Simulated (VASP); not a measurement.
# ZnAu: electron bands

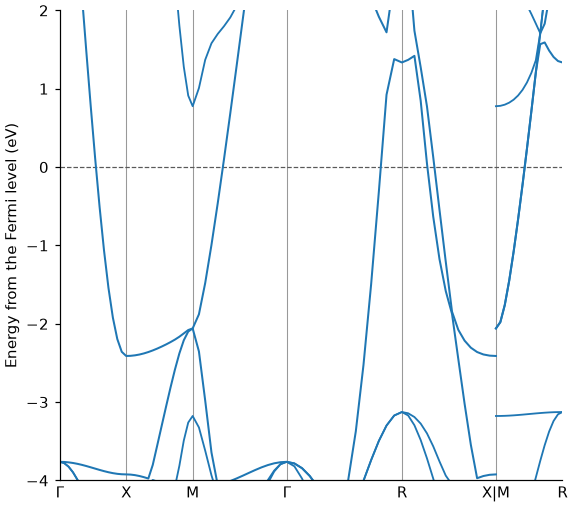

ZnAu (space group Pm3̄m, No. 221), a = 3.147 Å. These bands were calculated in VASP with the PBEsol functional (12 × 12 × 12 k-points). Zero is the Fermi level.

There is no gap: two bands pass through the Fermi level on the path. The lowest of them runs from −4.40 eV between Γ and R (about 40 % of the way from Γ) to 1.59 eV between R and M (about 27 % of the way from R). Another, higher up, runs from −2.41 eV at X to 4.92 eV at Γ. Spin–orbit coupling is left out; with Au in the crystal it would split and shift some of these bands, gaps included.

Run time: 12 s on 2 MPI ranks of Intel Xeon Platinum 8488C (Sapphire Rapids), shared host (VASP, SCF and bands, PBEsol, ZnAu, 2 atoms, k-mesh 12×12×12, cutoff 400 eV).
